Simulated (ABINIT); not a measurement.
# Mo: Eliashberg function

Mo (space group Im3̄m, No. 229), a = 3.131 Å. Computed with PBEsol in ABINIT: phonons by linear response on 4 × 4 × 4 wavevectors, at the computed lattice constants.

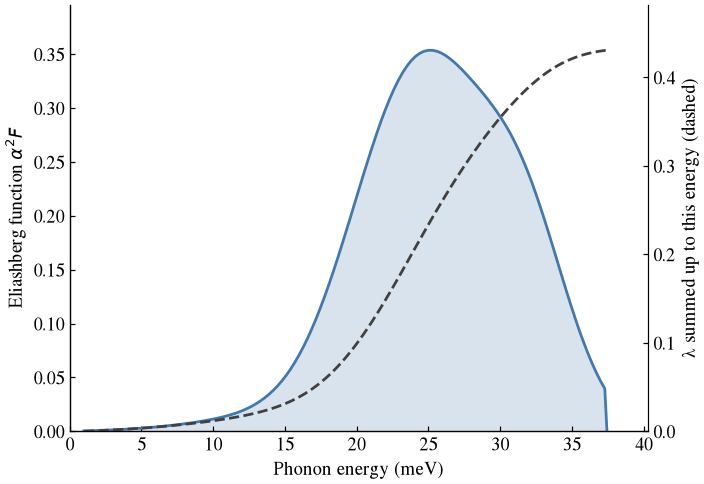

α²F counts the phonons at each energy, weighted by how strongly they scatter electrons at the Fermi level; λ is twice the integral of α²F(ω)/ω. The dashed line ends at λ = 0.42. Half of it comes from phonons under 24.4 meV. The logarithmic mean of the phonon energies, weighted by the coupling, is 23.0 meV. With μ* = 0.1 for the Coulomb repulsion the Allen–Dynes formula turns these numbers into a superconducting transition near 1 K, an estimate that depends strongly on λ and μ*. The measured transition lies at 0.92 K.

Wall times in the study that this comes from, which may hold more runs than are used here (ABINIT, PBEsol, Mo, 1 atom, cutoff 36 Ha), all on 4 MPI ranks of Intel Xeon Platinum 8488C (Sapphire Rapids), shared host:

| run | k-mesh | q-mesh | wall time |
| --- | --- | --- | --- |
| single point | 12×12×12 | – | 8.3 s |
| phonons by linear response | 12×12×12 | 4×4×4 | 23 min |
| electron-phonon coupling | 24×24×24 | 4×4×4 | 98 s |

Each time is that of one step. Some steps read the files of earlier runs, which need not all be listed here.
